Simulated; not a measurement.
# The vacancy V_Y in YF3 (Pnma) at charge 0, part 2 of 3

How does the lattice of YF3 (Pnma) respond to V_Y at charge 0, and which states lie at the filling edge? The model is a cell of 64 host atoms with 1 Y taken out.

Plane-wave PAW DFT, PBEsol; relaxation and single points of a defect supercell.

So far. Step 2 (Relaxing the atoms, PBEsol): After 100 cycles the residual stands at 0.022, against 0.075 at cycle 51 and a least value of 0.0022. The cap of 100 cycles in the input ended the loop.

## Step 3: Geometry

Level of this step: plane-wave PAW DFT, PBEsol; relaxation of all atoms of a defect supercell.

Random displacements of about 0.05 Å break the site symmetry at the start, so that the relaxation can reach a distorted minimum if there is one. Forces are taken at one point at (¼, ¼, ¼). The moment is locked at 3 μB to get this spin state; other moments, where tried, are runs of their own.

The mend: a small smearing, so that levels that cross can share an electron.

Input file q0_M3.relax_smeared/input.yaml:

```yaml
crystal:
  lattice:
    - [6.33103595, 6.83936158, 0.0]
    - [-6.33103595, 6.83936158, 0.0]
    - [0.0, 0.0, 4.36903083]
  atoms:
    - { symbol: "Y", position: [0.19045052, 0.55954948, 0.93865484] }
    - { symbol: "Y", position: [0.69045052, 0.05954948, 0.93865484] }
    - { symbol: "Y", position: [0.05954948, 0.19045052, 0.43865484] }
    - { symbol: "Y", position: [0.55954948, 0.69045052, 0.43865484] }
    - { symbol: "Y", position: [0.44045052, 0.30954948, 0.56134516] }
    - { symbol: "Y", position: [0.94045052, 0.80954948, 0.56134516] }
    - { symbol: "Y", position: [0.30954948, 0.94045052, 0.06134516] }
    - { symbol: "Y", position: [0.80954948, 0.44045052, 0.06134516] }
    - { symbol: F, position: [0.30095837, 0.13589913, 0.3780092] }
    - { symbol: F, position: [0.80095837, 0.63589913, 0.3780092] }
    - { symbol: F, position: [0.44904163, 0.11410087, 0.8780092] }
    - { symbol: F, position: [0.94904163, 0.61410087, 0.8780092] }
    - { symbol: F, position: [0.36410087, 0.69904163, 0.1219908] }
    - { symbol: F, position: [0.86410087, 0.19904163, 0.1219908] }
    - { symbol: F, position: [0.38589913, 0.55095837, 0.6219908] }
    - { symbol: F, position: [0.88589913, 0.05095837, 0.6219908] }
    - { symbol: F, position: [0.38655222, 0.86344778, 0.58945129] }
    - { symbol: F, position: [0.88655222, 0.36344778, 0.58945129] }
    - { symbol: F, position: [0.36344778, 0.38655222, 0.08945129] }
    - { symbol: F, position: [0.86344778, 0.88655222, 0.08945129] }
    - { symbol: F, position: [0.13655222, 0.11344778, 0.91054871] }
    - { symbol: F, position: [0.63655222, 0.61344778, 0.91054871] }
    - { symbol: F, position: [0.11344778, 0.63655222, 0.41054871] }
    - { symbol: F, position: [0.61344778, 0.13655222, 0.41054871] }
    - { symbol: F, position: [0.11410087, 0.94904163, 0.3780092] }
    - { symbol: F, position: [0.61410087, 0.44904163, 0.3780092] }
    - { symbol: F, position: [0.13589913, 0.80095837, 0.8780092] }
    - { symbol: F, position: [0.63589913, 0.30095837, 0.8780092] }
    - { symbol: F, position: [0.05095837, 0.38589913, 0.1219908] }
    - { symbol: F, position: [0.55095837, 0.88589913, 0.1219908] }
    - { symbol: F, position: [0.19904163, 0.36410087, 0.6219908] }
    - { symbol: F, position: [0.69904163, 0.86410087, 0.6219908] }
  supercell: [1, 1, 2]
  defects: [{ vacancy: 35 }]
basis:
  ecutwfc: 420
  xc_grid: 2
hamiltonian:
  xc: pbesol
kpoints:
  mp_grid: { grid: [1, 1, 1], shift: [0.25, 0.25, 0.25] }
magnetization:
  spin_polarized: true
  initial_magnetization: 3
  spin_locking: { lock_magnetization: hard }
scf:
  occupations: { method: fermi_dirac, width: 0.01 }
  max_iter: 100
output:
  forces: true
  charged_corrections: { epsilon: [2.82, 2.74, 2.68], static_epsilon: [10.04, 9.91, 15.72] }
relax:
  f_tol: 0.02
  max_steps: 80
  random_displacement: { amplitude: 0.05, seed: 773 }
checkpoint:
  write: "../q0_M3.relax_smeared.run"
  compress: false
  write_wavefunctions: true
  write_every: 100000
```

The run is started by

```bash
$ dft run input.yaml --threads 8 --pin off --max-ram 14131MiB --backend cpu --events-out ev --progress --plain --runs-dir out
```

Numbers of over 12 decimals in the logs are rounded to 6 here.

The program printed:

```text
[...]
Crystal: 63 atoms, lattice volume = 756.720 Å³
Basis set: ecut = 420 eV, 14795 PW (Γ), exchange–correlation on 128×128×120 points (8 copies of the dense FFT grid, shifted against one another)
Bands: 315, of which v1, the nominal top of the filled ones, is band 251 counted from 1 (250 counted from 0)
Symmetry: 1 space group operations
k-points: 1
[...]
Starting moments: Σ|m| = 3 μB on 63 of 63 sites
[...]
SCF iter   1: F=—  HF=-95468.993327 eV  |F-HF|=—  |Δ(HF+E_count)|=         —  Δρ=6.73e-2 (↑5.90e-2 ↓6.73e-2)  dr2=1.29e2  dr2_m=1.29e0  M=3.000 μB ∫|m|=3.109 μB  β_m=0.30  ethr=3.10e-3  ⟨swp⟩=6.0  Hψ=2087  notcnv=0  defer=74
[...]
SCF iter  15: F=-95458.252044 eV  HF=-95458.252044 eV  |F-HF|=3.32e-7  |Δ(HF+E_count)|=   8.55e-8  Δρ=7.25e-6 (↑7.85e-7 ↓7.25e-6)  dr2=4.19e-7  dr2_m=9.17e-8  M=3.000 μB ∫|m|=3.230 μB  ethr=3.82e-10  ⟨swp⟩=2.0  Hψ=972  notcnv=0
SCF 1 converged in 15 iterations: F = -95458.252044 eV  dr2 = 4.19e-7
[...]
relax step   1: F+E_penalty+E_count = -95458.25204357 eV  Δ(F+E_penalty+E_count) = +0.000e0 eV  max|allowed force component| = 8.624e-1 eV/Å  Δτ_max = 0.0000 Å  (15 SCF iters, dr2 threshold 1.00e-5 eV, accepted)
[... the SCF cycles and remarks between the steps are left out from here to the last step ...]
relax step   2: F+E_penalty+E_count = -95459.10108702 eV  Δ(F+E_penalty+E_count) = -8.490e-1 eV  max|allowed force component| = 3.901e-1 eV/Å  Δτ_max = 0.1939 Å  (16 SCF iters, dr2 threshold 4.65e-5 eV, accepted)
relax step   3: F+E_penalty+E_count = -95459.22999526 eV  Δ(F+E_penalty+E_count) = -1.289e-1 eV  max|allowed force component| = 2.953e-1 eV/Å  Δτ_max = 0.2000 Å  (12 SCF iters, dr2 threshold 9.51e-6 eV, accepted)
relax step   4: F+E_penalty+E_count = -95459.27356345 eV  Δ(F+E_penalty+E_count) = -4.357e-2 eV  max|allowed force component| = 2.453e-1 eV/Å  Δτ_max = 0.2000 Å  (12 SCF iters, dr2 threshold 1.78e-5 eV, accepted)
relax step   5: F+E_penalty+E_count = -95459.32968066 eV  Δ(F+E_penalty+E_count) = -5.612e-2 eV  max|allowed force component| = 1.916e-1 eV/Å  Δτ_max = 0.2000 Å  (11 SCF iters, dr2 threshold 3.45e-5 eV, accepted)
relax step   6: F+E_penalty+E_count = -95459.35600367 eV  Δ(F+E_penalty+E_count) = -2.632e-2 eV  max|allowed force component| = 1.300e-1 eV/Å  Δτ_max = 0.0566 Å  (11 SCF iters, dr2 threshold 2.24e-5 eV, accepted)
relax step   7: F+E_penalty+E_count = -95459.37439516 eV  Δ(F+E_penalty+E_count) = -1.839e-2 eV  max|allowed force component| = 4.272e-1 eV/Å  Δτ_max = 0.1015 Å  (9 SCF iters, dr2 threshold 7.78e-6 eV, accepted)
relax step   8: F+E_penalty+E_count = -95459.39422452 eV  Δ(F+E_penalty+E_count) = -1.983e-2 eV  max|allowed force component| = 1.040e-1 eV/Å  Δτ_max = 0.0594 Å  (8 SCF iters, dr2 threshold 8.40e-5 eV, accepted)
relax step   9: F+E_penalty+E_count = -95459.40671153 eV  Δ(F+E_penalty+E_count) = -1.249e-2 eV  max|allowed force component| = 5.291e-2 eV/Å  Δτ_max = 0.0443 Å  (12 SCF iters, dr2 threshold 6.76e-7 eV, accepted)
relax step  10: F+E_penalty+E_count = -95459.41117749 eV  Δ(F+E_penalty+E_count) = -4.466e-3 eV  max|allowed force component| = 5.006e-2 eV/Å  Δτ_max = 0.0337 Å  (12 SCF iters, accepted)
relax step  11: F+E_penalty+E_count = -95459.41274569 eV  Δ(F+E_penalty+E_count) = -1.568e-3 eV  max|allowed force component| = 1.745e-2 eV/Å  Δτ_max = 0.0141 Å  (9 SCF iters, dr2 threshold 6.49e-7 eV, accepted)
iter 1 solved again at ethr=1.00e-12 eV; its pass at ethr=3.10e-3 eV (dr2=3.04e-9 eV) is discarded
[...]
SCF iter   2: F=-95459.412746 eV  HF=-95459.412746 eV  |F-HF|=2.82e-8  |Δ(HF+E_count)|=   1.25e-9  Δρ=2.04e-6 (↑1.77e-7 ↓2.04e-6)  dr2=3.33e-8  dr2_m=6.74e-9  M=3.000 μB ∫|m|=3.230 μB  ethr=1.00e-12  ⟨swp⟩=1.0  Hψ=1696  notcnv=0
SCF 12 converged in 2 iterations: F = -95459.412746 eV  dr2 = 3.33e-8
relax step  12: F+E_penalty+E_count = -95459.41274575 eV  Δ(F+E_penalty+E_count) = -6.505e-8 eV  max|allowed force component| = 1.746e-2 eV/Å  Δτ_max = 0.0000 Å  (2 SCF iters, accepted)
NSCF: frozen V_eff on 1 k-points
the band table was solved once a step of the walk had ended and its energy, with any forces and stress, was formed, with the checks that follow a solve (2422 applications of the Hamiltonian). They found nothing against the state; [...]
SCF converged after 2 iterations
Magnetization: 3.0000 μB (252.0000 up, 249.0000 down)
Absolute magnetization: 3.2316 μB (∫|ρ↑−ρ↓|, with the PAW one-centre terms)
[...]
Per-site moments (μB) at R_I (Å): [(-0.00184219, 0.931599), (-0.00186765, 0.931918), (-6.819004206346278e-5, 0.937669), [... 60 left out ...]
Free energy (F): -95459.412746 eV
[...]
Internal energy: -95459.403348 eV  (E = F + TS)
E sigma→0 (E₀):  -95459.408047 eV
Entropy (-TS):   -0.009397 eV (-0.149 meV/atom)
Fermi energy:    5.071066 (↑ 8.863040, ↓ 5.071066) eV
[...]
--- Forces (eV/Å), atoms counted from 1 ---
  atom   1  Y     -0.01016632     0.00274571     0.00171601
  atom   2  Y      0.00335055    -0.00048220     0.01473088
  [... 10 atoms left out ...]
  atom  13  F     -0.00061262     0.00245521     0.00066609
  [... 8 atoms left out ...]
  atom  22  F      0.00288473     0.00092416     0.00192606
  [... 18 atoms left out ...]
  atom  41  F      0.00453982    -0.00305969    -0.00245410
  [... 2 atoms left out ...]
  atom  44  F     -0.00666256     0.00711237    -0.00247133
  [... 1 atom left out ...]
  atom  46  F      0.00178991    -0.00978449     0.00379046
  [... 1 atom left out ...]
  atom  48  F      0.00153680    -0.00226241     0.00526849
  [... 4 atoms left out ...]
  atom  53  F     -0.00900804    -0.00359714     0.00168765
  [... 3 atoms left out ...]
  atom  57  F      0.00349592    -0.00602596    -0.00049349
  [... 3 atoms left out ...]
  atom  61  F     -0.00104672     0.00408644    -0.01745717
  [... 1 atom left out ...]
  atom  63  F      0.01404357     0.00170237     0.01315387
  max |Σ_I F_I| component: 6.26e-5 eV/Å
--- Band table (eV) ---
[...]
--- Relaxed structure (12 steps of the walk, 12 accepted, 0 SCFs on fresh bases) ---
  F+E_penalty+E_count = -95459.41274575 eV   max|allowed force component| = 1.746e-2 eV/Å
  atoms:
    - { symbol: Y, position: [0.189278, 0.554994, 0.468562] }
    - { symbol: Y, position: [0.694739, 0.061050, 0.468062] }
    [... 10 atoms left out ...]
    - { symbol: F, position: [0.354326, 0.708528, 0.067401] }
    [... 8 atoms left out ...]
    - { symbol: F, position: [0.649448, 0.599626, 0.428662] }
    [... 18 atoms left out ...]
    - { symbol: F, position: [0.815693, 0.632081, 0.686883] }
    [... 2 atoms left out ...]
    - { symbol: F, position: [0.365810, 0.671707, 0.588980] }
    [... 1 atom left out ...]
    - { symbol: F, position: [0.378966, 0.568633, 0.796252] }
    [... 1 atom left out ...]
    - { symbol: F, position: [0.364469, 0.885273, 0.789372] }
    [... 4 atoms left out ...]
    - { symbol: F, position: [0.636809, 0.606384, 0.976263] }
    [... 3 atoms left out ...]
    - { symbol: F, position: [0.618387, 0.432790, 0.684999] }
    [... 3 atoms left out ...]
    - { symbol: F, position: [0.577392, 0.884112, 0.588490] }
    [... 1 atom left out ...]
    - { symbol: F, position: [0.680314, 0.871457, 0.795448] }
```

Elapsed: 5 min, on 8 threads of Arm Neoverse V1, shared host; peak memory 2.8 GiB; 36 min of CPU time.

Relaxation path:

```
step  energy less that of the first step (eV)  largest force component (eV/Å)
   1                                   0.0000                          0.8624
   2                                  -0.8490                          0.3901
   3                                  -0.9780                          0.2953
   4                                  -1.0215                          0.2453
   5                                  -1.0776                          0.1916
   6                                  -1.1040                          0.1300
   7                                  -1.1224                          0.4272
   8                                  -1.1422                          0.1040
   9                                  -1.1547                          0.0529
  10                                  -1.1591                          0.0501
  11                                  -1.1607                          0.0175
  12                                  -1.1607                          0.0175
```

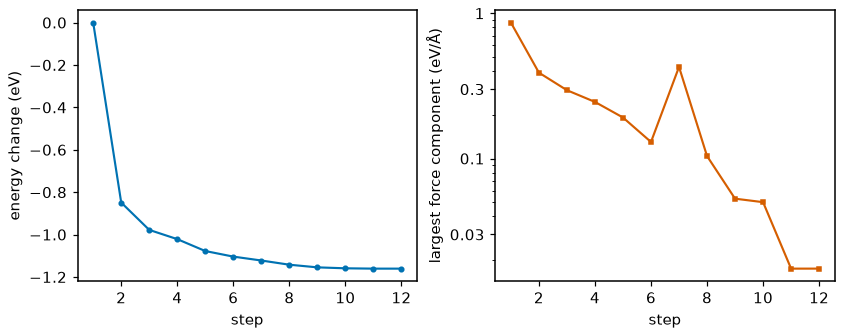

Energy and largest force along the relaxation.

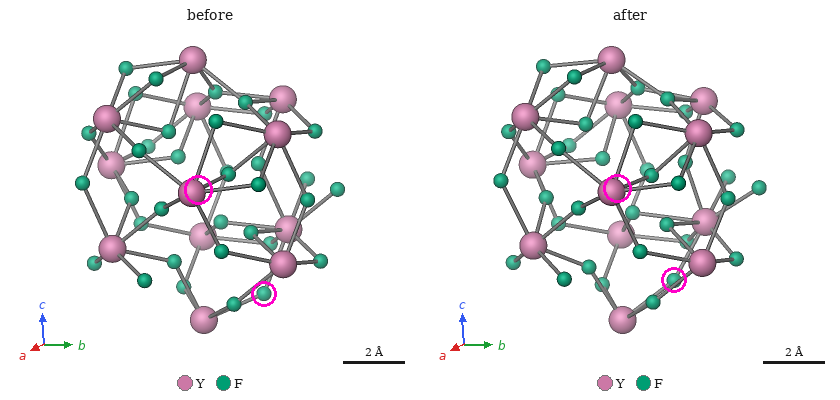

Before and after: the atoms that start within 5 Å of the centre. F17, which moves most, is ringed if it is among them. A ring with no atom in it marks the empty centre.

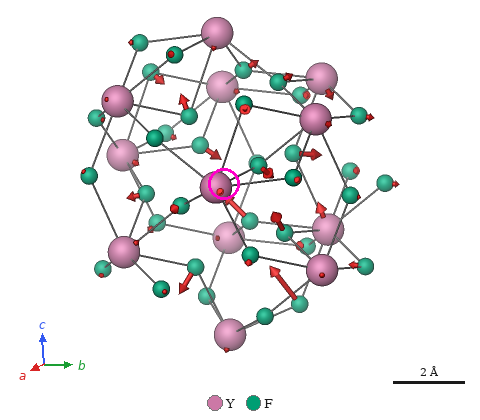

Displacements in the relaxation from the typed sites near the centre, exaggerated, the mean shift taken out; the longest in the cell stands for 0.52 Å. A ring marks the centre wherever it is empty.

The atoms that moved most (Å, from the sites as typed, ahead of the random displacement, the mean shift of all atoms taken out):

```
atom      dx      dy      dz  length
 F17   0.304   0.004   0.416   0.515
 F44   0.184  -0.174   0.247   0.354
 F61   0.178   0.170   0.243   0.346
 F22   0.169  -0.005  -0.230   0.286
 F48  -0.278  -0.001  -0.044   0.282
 F63  -0.165  -0.077  -0.133   0.226
 F46  -0.156   0.075  -0.126   0.214
 Y38   0.066   0.002   0.193   0.204
```

The largest force component ends at 0.0175 eV/Å, within the tolerance of 0.02 eV/Å. The energy fell by 1.16 eV, counted from the randomly displaced start.

The atoms nearest to the centre after the run:

```
atom  distance (Å)
 F44         2.153
 F61         2.154
 F63         2.202
 F46         2.206
 F41         2.424
 F57         2.440
 F53         2.467
 F48         2.543
```

[end of part 2 of 3]

[Logs are printed without paths, hosts, clocks, repeated set-up lines and the standing remarks that a program may print on its own settings, such as how far it seeks lower states.]

[Hosts, paths, dates, database ids (printed as entryN), source tags and the programs' standing remarks are cut or masked in the printed files.]

[A defect's name tells the site on which it was built; relaxed atoms can leave that site.]

[For some hosts the program warned that the k-mesh of the response run may be too coarse for force constants and the static dielectric constant; such warnings are not shown here.]
